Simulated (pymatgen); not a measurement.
# Cs₂CuF₄ seen with X-rays and with neutrons

Cs₂CuF₄ in the tetragonal space group I4/mmm, a = 4.319 Å and c = 14.126 Å (computed by DFT). Both patterns were computed from this one structure by kinematic theory, for X-rays of 1.39222 Å and neutrons of 1.494 Å (nuclear scattering alone). The axis d doesn’t depend on the wavelength, so lines of the same planes stand at the same place.

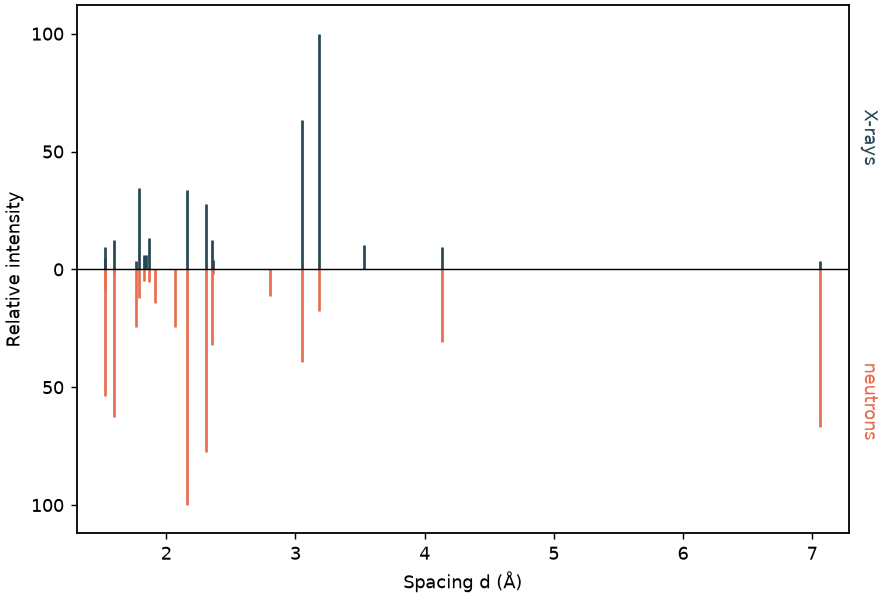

In the range that both cover, (103) (d = 3.183 Å) is the strongest line with X-rays and (200) (d = 2.160 Å) with neutrons. (200) goes from 34 % with X-rays to 100 % with neutrons. (103) goes from 100 % with X-rays to 18 % with neutrons. X-rays scatter from electrons, so Cs with 55 of them outweighs F with 9, and the atoms' scattering falls off towards small d. Neutrons scatter from nuclei, without such a fall-off, and with scattering lengths that have nothing to do with the number of electrons: 5.4 fm for Cs, 7.7 fm for Cu and 5.7 fm for F. The X-ray pattern was computed with B factors of 1.1 to 1.7 Å², the neutron pattern with the atoms at rest. Both patterns are scaled to their strongest line in the range shown, and some weak lines are left out. The run says nothing on whether this crystal structure is the stable one.

Run times and hardware (pymatgen, Cs2CuF4), all on 1 thread of Arm Neoverse V2, shared host:

| run | wall time |
| --- | --- |
| X-ray powder pattern | 1.4 s |
| neutron powder pattern | 1.4 s |
